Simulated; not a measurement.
**SiO$_{2}$: field-gradient calculation**

- system: SiO$_{2}$ (P4₃2₁2, 12 atoms in the cell)
- method: DFT, PBE, plane-wave PAW, default files, scalar-relativistic, no spin polarisation

The structure derives from an entry of the Crystallography Open Database. Figures and captions count atoms from 1; the log counts them from 0 in places.

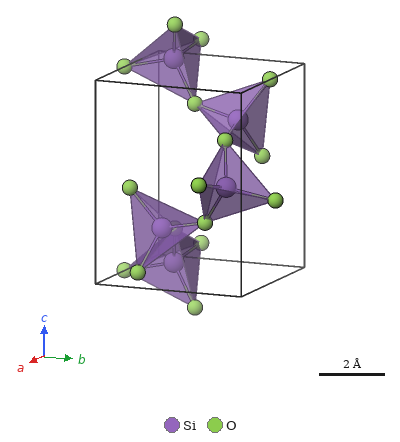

*The input geometry (polyhedral view of the cell of the calculation, seen slightly off an axis; polyhedra are completed across the faces of the cell).*

Summary:

| quantity | value |
| --- | --- |
| outcome | converged |
| space group (tolerance 0.01 Å) | P4₃2₁2 (96) |
| electrons treated | 64 |
| free energy | −7096.1106 eV |
| Fermi energy | 5.082 eV |
| gap on the k-point mesh | 5.70 eV |
| pressure | 4.05 GPa |
| field gradient V_zz (10²¹ V/m²) | Si 0.69, Si 0.69, Si 0.69, Si 0.69, O 9.07, O 9.07, O 9.07, O 9.07 (the first 8 of 12 sites) |
| largest force (length of the vector) | 0.202 eV/Å |
| hardware | 1 thread of Arm Neoverse V2, 24 GiB of memory available, shared host |
| wall time | 28 s |
| peak memory | 0.43 GiB |

Input:
```yaml
crystal:
  lattice:
    - [4.9329, 0.0, 0.0]
    - [0.0, 4.9329, 0.0]
    - [0.0, 0.0, 6.4645]
  atoms:
    - { symbol: Si, position: [0.817705, 0.817705, 0.5] }
    - { symbol: Si, position: [0.682295, 0.317705, 0.25] }
    - { symbol: Si, position: [0.182295, 0.182295, 0.0] }
    - { symbol: Si, position: [0.317705, 0.682295, 0.75] }
    - { symbol: O, position: [0.26834, 0.36457, 0.80193] }
    - { symbol: O, position: [0.13543, 0.76834, 0.55193] }
    - { symbol: O, position: [0.73166, 0.63543, 0.30193] }
    - { symbol: O, position: [0.86457, 0.23166, 0.05193] }
    - { symbol: O, position: [0.76834, 0.13543, 0.44807] }
    - { symbol: O, position: [0.63543, 0.73166, 0.69807] }
    - { symbol: O, position: [0.23166, 0.86457, 0.94807] }
    - { symbol: O, position: [0.36457, 0.26834, 0.19807] }
kpoints:
  mp_grid: { grid: [6, 6, 4] }
scf:
  occupations: { method: fermi_dirac, width: 0.01 }
hamiltonian:
  xc: pbe
  pseudopotentials: { kind: paw }
output:
  forces: true
  stress: true
  populations: true
  efg: { quadrupole_moments_barn: { O: -0.02558 }, contact_densities: true }
  write_density: true
  write_potential: true
  elf: true
  volumetric_format: npy
```

Command:
```bash
dft run input.yaml --threads 1 --pin off --max-ram 3072MiB --backend cpu --events-out ev --progress --plain --runs-dir out
```

The program's output:
```
Engine: dft, aarch64-unknown-linux-gnu
Pseudopotentials: kind: paw
Pseudopotential: Si, paw, valence charge 4, recommended cutoff 420 eV (normal), Si.paw
Pseudopotential: O, paw, valence charge 6, recommended cutoff 420 eV (normal), O.paw
Functional definition: PBE
  parameter kappa = 0.804
  parameter beta = 0.06672455060314922
  exchange = pbe_x(kappa = kappa, mu = beta*pi^2/3)
  correlation = pbe_c(beta = beta)
Crystal: 12 atoms, lattice volume = 157.304 Å³
Basis set: ecut = 420 eV, 3097 PW (Γ), exchange–correlation on 72×72×90 points (8 copies of the dense FFT grid, shifted against one another)
Bands: 44, of which v1, the nominal top of the filled ones, is band 32 counted from 1 (31 counted from 0)
Symmetry: 8 space group operations
Space group: P43212 (ITA 96), of the structure as read, at distance tolerance 5.4e-5 Å
k-points: 30 of 144 (time reversal used)
Non-local potential: Si, projectors of the file, l = 0: 2, l = 1: 2, l = 2: 2
Non-local potential: O, projectors of the file, l = 0: 2, l = 1: 2, l = 2: 1
PAW form: soft (Blöchl's): semilocal exchange-correlation on the pseudo side does not see the compensation charge
PAW one-centre angular grid: Si, 110 points (default); XC on 64 Gauss nodes
PAW one-centre angular grid: O, 110 points (default); XC on 64 Gauss nodes
Initial density: superposition of atomic densities (neutral atoms: chi_scale 0, normalization atom), corrected by the library's trained network
Initial wavefunctions: pseudopotential atomic-orbital guess
Functional: x = pbe(κ = 0.804, μ = 0.2195149727645171), c = pbe(β = 0.06672455060314922)
SCF iter   1: F=—  HF=-7096.104275 eV  |F-HF|=—  |Δ(HF+E_count)|=         —  Δρ=1.20e-3  dr2=6.19e-4  ethr=1.77e-3  ⟨swp⟩=6.8  Hψ=6323  notcnv=0  defer=18
preconditioner: auto → Resta (q_TF=auto, 2.349 Å⁻¹)  ε∞=3.0  [insulator: Δε(μ)=5.701 eV  Ē_g=16.794 eV  σ=0.010 eV  W_gap=1.00  n_scr=36 (ndim 8)  ℏωp=23.7 eV  f_vac=0.153  D(μ)=0.00/eV (n_scr^D=0)  ε∞_Penn≈3.0]
SCF iter   2: F=—  HF=-7096.109980 eV  |F-HF|=—  |Δ(HF+E_count)|=   5.71e-3  Δρ=6.84e-4  dr2=2.75e-4  ethr=9.66e-7  ⟨swp⟩=3.0  Hψ=3345  notcnv=0  defer=169
SCF iter   3: F=—  HF=-7096.110737 eV  |F-HF|=—  |Δ(HF+E_count)|=   7.57e-4  Δρ=2.55e-4  dr2=4.59e-5  ethr=4.30e-7  ⟨swp⟩=2.0  Hψ=2062  notcnv=0  defer=169
SCF iter   4: F=—  HF=-7096.110592 eV  |F-HF|=—  |Δ(HF+E_count)|=   1.45e-4  Δρ=6.20e-5  dr2=3.55e-6  ethr=7.17e-8  ⟨swp⟩=2.0  Hψ=2178  notcnv=0  defer=169
SCF iter   5: F=—  HF=-7096.110595 eV  |F-HF|=—  |Δ(HF+E_count)|=   2.70e-6  Δρ=2.80e-5  dr2=8.45e-7  ethr=5.55e-9  ⟨swp⟩=2.0  Hψ=1871  notcnv=0  defer=169
SCF iter   6: F=-7096.110595 eV  HF=-7096.110595 eV  |F-HF|=1.33e-8  |Δ(HF+E_count)|=   7.02e-7  Δρ=2.87e-6  dr2=1.66e-8  ethr=1.56e-10  ⟨swp⟩=14.2  Hψ=10302  notcnv=0
SCF 1 converged in 6 iterations: F = -7096.110595 eV  dr2 = 1.66e-8
  greatest PAW one-centre occupation: 0.863 electrons in one spin orbital (limit 2), on the O atom at site 11 (counted from 0), in its partial waves of l = 0
```

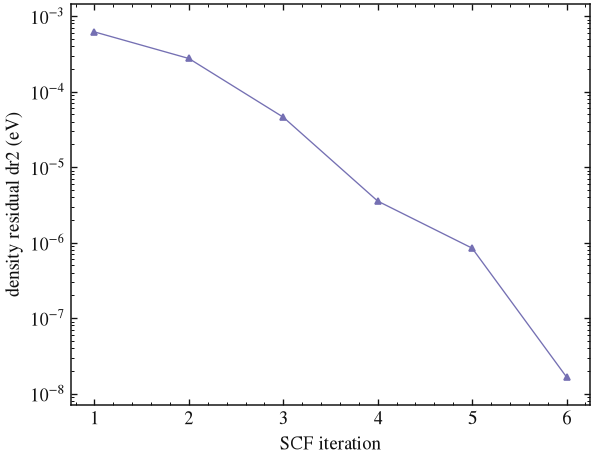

*Convergence of the self-consistent field: density residual dr2 against the SCF iteration.*

The residual falls at every step.

```
SCF converged after 6 iterations
Free energy (F): -7096.110595 eV
Harris-Foulkes:  -7096.110595 eV  (|F-HF|=1.33e-8)
Internal energy: -7096.110595 eV  (E = F + TS)
E sigma→0 (E₀):  -7096.110595 eV
Fermi energy:    5.081829 eV
--- Per-component energies (eV) ---
  E_band       = -299.240715
  E_kinetic    = 1610.107938
  E_local      = -4085.985225  (includes V_loc(G=0)·N_el)
  E_nonlocal   = 480.880623
  E_hartree    = 1475.350870
  E_xc         = -817.572278
  E_vxc        = -949.020371  (∫ρ·V_xc dr)
  E_paw        = -3324.600760  (= ΣΔE_a)
  E_vpaw       = -305.946095  (= ΣTr[D̂ρ^β])
  E_aug_tail   = 0.020782  (compensation charges beyond the density's cutoff)
  E_ewald      = -2434.312545
  E_smearing   = -0.000000  (= −TS)
  E_closure    = -0.000000  (closes the sum)
  Σ components = -7096.110595   (vs F -7096.110595, Δ=0.00e0)
--- Forces (eV/Å), atoms counted from 1 ---
  atom   1  Si    -0.02402755    -0.02402755    -0.00000000
  atom   2  Si     0.02402755    -0.02402755    -0.00000000
  atom   3  Si     0.02402755     0.02402755     0.00000000
  atom   4  Si    -0.02402755     0.02402755     0.00000000
  atom   5  O      0.05419890     0.00796231    -0.19469111
  atom   6  O     -0.00796231     0.05419890    -0.19469111
  atom   7  O     -0.05419890    -0.00796231    -0.19469111
  atom   8  O      0.00796231    -0.05419890    -0.19469111
  atom   9  O      0.05419890    -0.00796231     0.19469111
  atom  10  O     -0.00796231    -0.05419890     0.19469111
  atom  11  O     -0.05419890     0.00796231     0.19469111
  atom  12  O      0.00796231     0.05419890     0.19469111
  max |Σ_I F_I| component: 8.33e-17 eV/Å
--- Stress (GPa, compression-positive) ---
        2.916435       0.000000       0.000000
        0.000000       2.916435       0.000000
        0.000000       0.000000       6.310742
  P = ⅓ Tr σ = 4.0479 GPa (40.479 kbar)
--- PAW observables at the nuclei: V_zz in 10²¹ V/m², potentials from the cell's mean, atoms counted from 1 ---
  atom   1  Si V_zz =    +0.685816   η = 0.2390   by run symmetry: allowed
            electrostatic potential = -1354.535336 V   contact ρ = 12801.580550 e/Å³
  atom   2  Si V_zz =    +0.685816   η = 0.2390   by run symmetry: allowed
            electrostatic potential = -1354.535336 V   contact ρ = 12801.580550 e/Å³
  atom   3  Si V_zz =    +0.685816   η = 0.2390   by run symmetry: allowed
            electrostatic potential = -1354.535336 V   contact ρ = 12801.580550 e/Å³
  atom   4  Si V_zz =    +0.685816   η = 0.2390   by run symmetry: allowed
            electrostatic potential = -1354.535336 V   contact ρ = 12801.580550 e/Å³
  atom   5  O  V_zz =    +9.073951   η = 0.2886   by run symmetry: allowed   C_q = -5.6124 MHz
            electrostatic potential = -618.874016 V   contact ρ = 2153.930253 e/Å³
  atom   6  O  V_zz =    +9.073951   η = 0.2886   by run symmetry: allowed   C_q = -5.6124 MHz
            electrostatic potential = -618.874016 V   contact ρ = 2153.930253 e/Å³
  atom   7  O  V_zz =    +9.073951   η = 0.2886   by run symmetry: allowed   C_q = -5.6124 MHz
            electrostatic potential = -618.874016 V   contact ρ = 2153.930253 e/Å³
  atom   8  O  V_zz =    +9.073951   η = 0.2886   by run symmetry: allowed   C_q = -5.6124 MHz
            electrostatic potential = -618.874016 V   contact ρ = 2153.930253 e/Å³
  atom   9  O  V_zz =    +9.073951   η = 0.2886   by run symmetry: allowed   C_q = -5.6124 MHz
            electrostatic potential = -618.874016 V   contact ρ = 2153.930253 e/Å³
  atom  10  O  V_zz =    +9.073951   η = 0.2886   by run symmetry: allowed   C_q = -5.6124 MHz
            electrostatic potential = -618.874016 V   contact ρ = 2153.930253 e/Å³
  atom  11  O  V_zz =    +9.073951   η = 0.2886   by run symmetry: allowed   C_q = -5.6124 MHz
            electrostatic potential = -618.874016 V   contact ρ = 2153.930253 e/Å³
  atom  12  O  V_zz =    +9.073951   η = 0.2886   by run symmetry: allowed   C_q = -5.6124 MHz
            electrostatic potential = -618.874016 V   contact ρ = 2153.930253 e/Å³
--- Band table (eV; the first three rows and the last of 30) ---
  k-point 0: bands = ["-17.2694", "-16.2888", "-16.2888", "-15.1349", "-15.1324", "-15.1324", "-15.1177", "-15.1027", "-7.0093", "-4.9247", "-4.9247", "-3.4982", "-3.3935", "-3.3935", "-2.8604", "-2.6851", "-0.8570", "-0.8220", "-0.8220", "-0.1914", "-0.0200", "0.4261", "0.5672", "0.5855", "0.5855", "0.6982", "0.9122", "0.9122", "1.3894", "1.7548", "1.7548", "2.2294", "7.9342", "11.0292", "11.0292", "11.6841", "11.8060", "11.8060", "12.8958", "13.0489", "13.5654", "13.5654", "14.1506", "14.1951"]
  k-point 1: bands = ["-17.1982", "-16.6775", "-15.8735", "-15.2097", "-15.1335", "-15.1307", "-15.1290", "-15.1214", "-6.8319", "-5.6663", "-4.2638", "-3.5728", "-3.3981", "-3.2413", "-2.9912", "-2.7735", "-0.7684", "-0.7483", "-0.7155", "-0.1808", "0.0332", "0.3812", "0.4401", "0.4853", "0.5861", "0.6758", "0.7619", "1.3160", "1.4171", "1.4925", "1.7417", "2.1125", "8.3409", "10.4478", "11.2244", "11.6668", "11.7671", "12.3065", "12.5082", "13.3970", "13.5147", "13.5316", "13.6755", "13.9567"]
  k-point 2: bands = ["-16.9928", "-16.9928", "-15.4897", "-15.4897", "-15.1288", "-15.1288", "-15.1285", "-15.1285", "-6.3468", "-6.3468", "-3.8087", "-3.8087", "-3.2370", "-3.2370", "-3.0007", "-3.0007", "-0.6837", "-0.6837", "-0.3867", "-0.3867", "0.1361", "0.1361", "0.5025", "0.5025", "0.5148", "0.5148", "1.0736", "1.0736", "1.5056", "1.5056", "1.8166", "1.8166", "9.3365", "9.3365", "11.4387", "11.4387", "12.3352", "12.3352", "12.8997", "12.8997", "13.2027", "13.2027", "14.0696", "14.0696"]
  k-point 29: bands = ["-16.2840", "-16.2840", "-16.2840", "-16.2840", "-15.1775", "-15.1775", "-15.1775", "-15.1775", "-5.0516", "-5.0516", "-5.0516", "-5.0516", "-2.6539", "-2.6539", "-2.6539", "-2.6539", "-0.8535", "-0.8535", "-0.8535", "-0.8535", "-0.0843", "-0.0843", "-0.0843", "-0.0843", "0.8677", "0.8677", "0.8677", "0.8677", "1.7272", "1.7272", "1.7272", "1.7272", "11.2890", "11.2890", "11.2890", "11.2890", "12.0443", "12.0443", "12.0443", "12.0443", "12.8348", "12.8348", "12.8348", "12.8348"]
--- Löwdin populations: 12 sites ---
  site symbol       q [e]
     0     Si      2.2071
     1     Si      2.2071
     2     Si      2.2071
     3     Si      2.2071
     4      O      6.7863
     5      O      6.7863
     6      O      6.7863
     7      O      6.7863
     8      O      6.7863
     9      O      6.7863
    10      O      6.7863
    11      O      6.7863
  spilling = 0.013767 (of n_electrons = 64.000000)
```

File rho_z.tsv:
```
# z_ang	rho[e/angstrom^3]
# format = dft-planar-average/11
# lattice	4.932900000	0.000000000	0.000000000
# lattice	0.000000000	4.932900000	0.000000000
# lattice	0.000000000	0.000000000	6.464500000
# sites	12
# site	14	4.033656995	4.033656995	3.232250000
# site	14	3.365693005	1.567206995	1.616125000
# site	14	0.899243006	0.899243006	0.000000000
# site	14	1.567206995	3.365693005	4.848375000
# site	8	1.323694386	1.798387353	5.184076485
# site	8	0.668062647	3.790144386	3.567951485
# site	8	3.609205614	3.134512647	1.951826485
# site	8	4.264837353	1.142755614	0.335701485
# site	8	3.790144386	0.668062647	2.896548515
# site	8	3.134512647	3.609205614	4.512673515
# site	8	1.142755614	4.264837353	6.128798515
# site	8	1.798387353	1.323694386	1.280423515
0.000000	4.449309e-1
0.143656	4.430129e-1
0.287311	4.346717e-1
0.430967	4.139464e-1
0.574622	3.809131e-1
0.718278	3.507194e-1
0.861933	3.465364e-1
1.005589	3.721634e-1
1.149244	4.065380e-1
1.292900	4.308491e-1
1.436556	4.417468e-1
1.580211	4.448228e-1
1.723867	4.439027e-1
1.867522	4.376897e-1
2.011178	4.205034e-1
2.154833	3.897786e-1
2.298489	3.566410e-1
2.442144	3.443704e-1
2.585800	3.639296e-1
2.729456	3.984132e-1
2.873111	4.261405e-1
3.016767	4.400095e-1
3.160422	4.444894e-1
3.304078	4.444894e-1
3.447733	4.400095e-1
3.591389	4.261405e-1
3.735044	3.984132e-1
3.878700	3.639296e-1
4.022356	3.443704e-1
4.166011	3.566410e-1
4.309667	3.897786e-1
4.453322	4.205034e-1
4.596978	4.376897e-1
4.740633	4.439027e-1
4.884289	4.448228e-1
5.027944	4.417468e-1
5.171600	4.308491e-1
5.315256	4.065380e-1
5.458911	3.721634e-1
5.602567	3.465364e-1
5.746222	3.507194e-1
5.889878	3.809131e-1
6.033533	4.139464e-1
6.177189	4.346717e-1
6.320844	4.430129e-1
```

File v_z.tsv:
```
# z_ang	v_es[eV]	v_tot[eV]
# format = dft-planar-average/11
# xc	pbe
# density_cutoff_ev	1680
# datasets	Si=:simpson_from_first_knot:soft	O=:simpson_from_first_knot:soft
# lattice	4.932900000	0.000000000	0.000000000
# lattice	0.000000000	4.932900000	0.000000000
# lattice	0.000000000	0.000000000	6.464500000
# sites	12
# site	14	4.033656995	4.033656995	3.232250000
# site	14	3.365693005	1.567206995	1.616125000
# site	14	0.899243006	0.899243006	0.000000000
# site	14	1.567206995	3.365693005	4.848375000
# site	8	1.323694386	1.798387353	5.184076485
# site	8	0.668062647	3.790144386	3.567951485
# site	8	3.609205614	3.134512647	1.951826485
# site	8	4.264837353	1.142755614	0.335701485
# site	8	3.790144386	0.668062647	2.896548515
# site	8	3.134512647	3.609205614	4.512673515
# site	8	1.142755614	4.264837353	6.128798515
# site	8	1.798387353	1.323694386	1.280423515
0.000000	-1.369203e-1	-9.363978e0
0.143656	1.425577e-1	-9.029475e0
0.287311	9.638774e-1	-8.074168e0
0.430967	1.973019e0	-6.868852e0
0.574622	2.964505e0	-5.719614e0
0.718278	3.582396e0	-5.063504e0
0.861933	3.643967e0	-5.001992e0
1.005589	3.172842e0	-5.492056e0
1.149244	2.228618e0	-6.564012e0
1.292900	1.212683e0	-7.780798e0
1.436556	3.053795e-1	-8.839420e0
1.580211	-1.203647e-1	-9.343631e0
1.723867	1.733259e-2	-9.177462e0
1.867522	7.241543e-1	-8.353855e0
2.011178	1.718489e0	-7.175053e0
2.154833	2.731362e0	-5.980676e0
2.298489	3.484621e0	-5.163090e0
2.442144	3.673349e0	-4.973042e0
2.585800	3.347880e0	-5.305472e0
2.729456	2.483218e0	-6.265395e0
2.873111	1.465005e0	-7.479835e0
3.016767	5.016887e-1	-8.611799e0
3.160422	-6.970579e-2	-9.281930e0
3.304078	-6.970579e-2	-9.281930e0
3.447733	5.016887e-1	-8.611799e0
3.591389	1.465005e0	-7.479835e0
3.735044	2.483218e0	-6.265395e0
3.878700	3.347880e0	-5.305472e0
4.022356	3.673349e0	-4.973042e0
4.166011	3.484621e0	-5.163090e0
4.309667	2.731362e0	-5.980676e0
4.453322	1.718489e0	-7.175053e0
4.596978	7.241543e-1	-8.353855e0
4.740633	1.733259e-2	-9.177462e0
4.884289	-1.203647e-1	-9.343631e0
5.027944	3.053795e-1	-8.839420e0
5.171600	1.212683e0	-7.780798e0
5.315256	2.228618e0	-6.564012e0
5.458911	3.172842e0	-5.492056e0
5.602567	3.643967e0	-5.001992e0
5.746222	3.582396e0	-5.063504e0
5.889878	2.964505e0	-5.719614e0
6.033533	1.973019e0	-6.868852e0
6.177189	9.638774e-1	-8.074168e0
6.320844	1.425577e-1	-9.029475e0
```

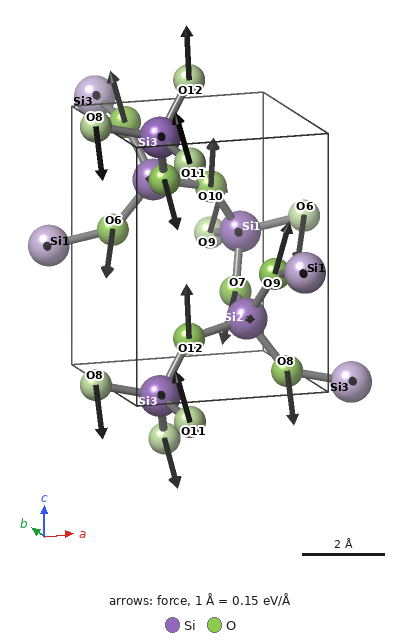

*Forces on the atoms as black arrows (ball-and-stick view of the cell of the calculation, seen slightly off an axis; neighbours outside the cell are drawn fainter; atoms are numbered from 1 in the order of the input).*

The largest act on all 8 O atoms (0.20 eV/Å). The geometry is not a stationary point of this energy.

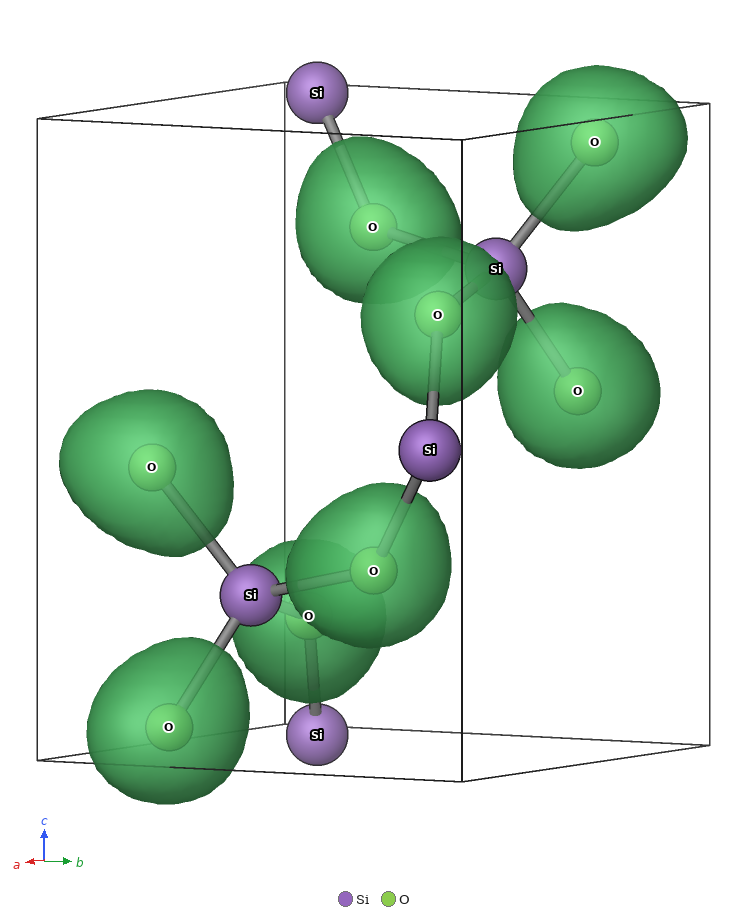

*Isosurface of the valence pseudo-density at 0.8 e/Å³ (green), seen at an oblique angle. Sticks mark near contacts. The outline is the cell set on symmetry axes.*

At this value the density breaks into separate islands; it holds about 65 % of the electrons treated as valence. On the grid the lowest density along these lines, outside the cores, is 1 e/Å³ (Si–O, 1.62 Å). In a PAW calculation such maps are meaningful between the atoms, not at the nuclei.

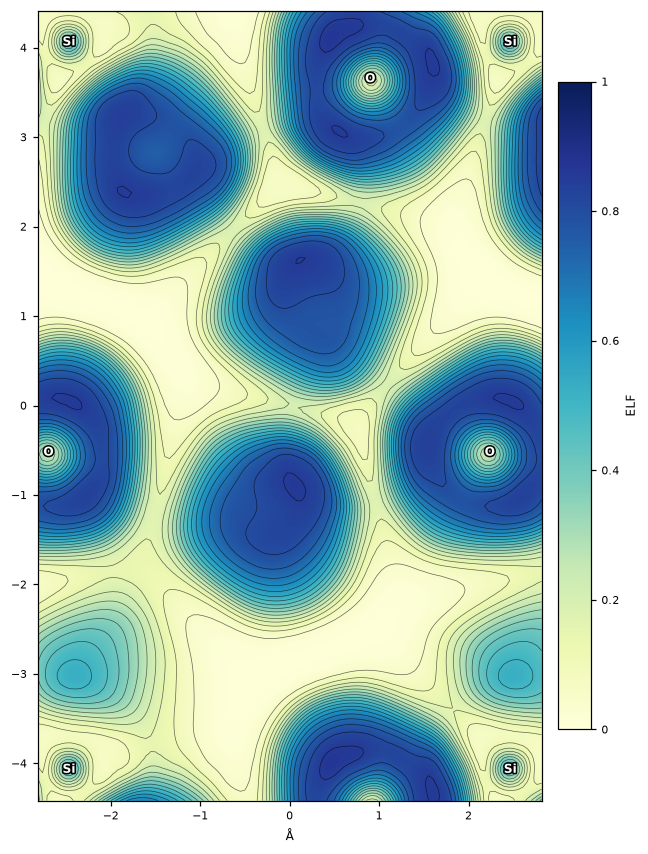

*ELF on the (101) plane of the conventional cell.*

The section cuts through Si and O sites. Si–O (1.62 Å): the ELF peaks at about 0.85 between the atoms, which marks a shared but strongly polarised pair.
